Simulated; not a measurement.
# X-ray emission from the valence band of 1T-TaS₂ trilayer

1T-TaS₂ trilayer, a = 3.350 Å in the plane. A PBEsol calculation by the program (a plane-wave cutoff of 420 eV and 12 × 12 × 1 k-points). Each emission line was made from the density of states around the emitting atom, broadened by 0.3 eV (Gaussian, full width), by the core hole's lifetime and by 0.03 eV more for each eV of depth, for the lifetime of the hole that is left in the band, without transition matrix elements; energies count from the Fermi level, not from the core level.

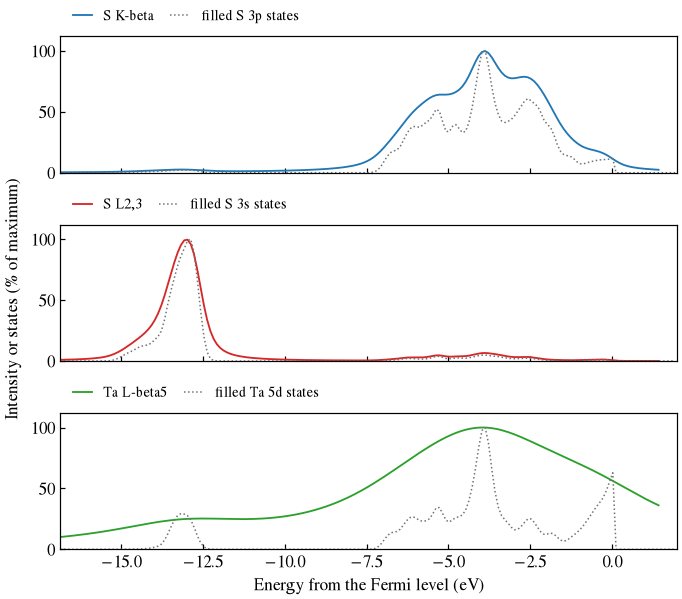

Maxima of at least 15 % of a line's height: S K-beta at −3.9 eV (100 %) and −2.7 eV (79 %); S L2,3 at −13.0 eV; Ta L-beta5 at −4.0 eV. Each line shows only some of the states around its own atom: S K-beta the p states of S; S L2,3 the s and d states of S (this run's projection holds S 3s alone); Ta L-beta5 the d states of Ta.

Spin–orbit coupling is left out; with Ta it would split and shift some states. The real material distorts into a charge-density wave below some temperature, which this small cell can't hold.

Run time: 67 s on 4 threads of Arm Neoverse V1, shared host (SCF, states at listed k-points, fields at the nuclei and DOS, PBEsol, spin-polarised, TaS2, 9 atoms, k-mesh 12×12×1, cutoff 420 eV).
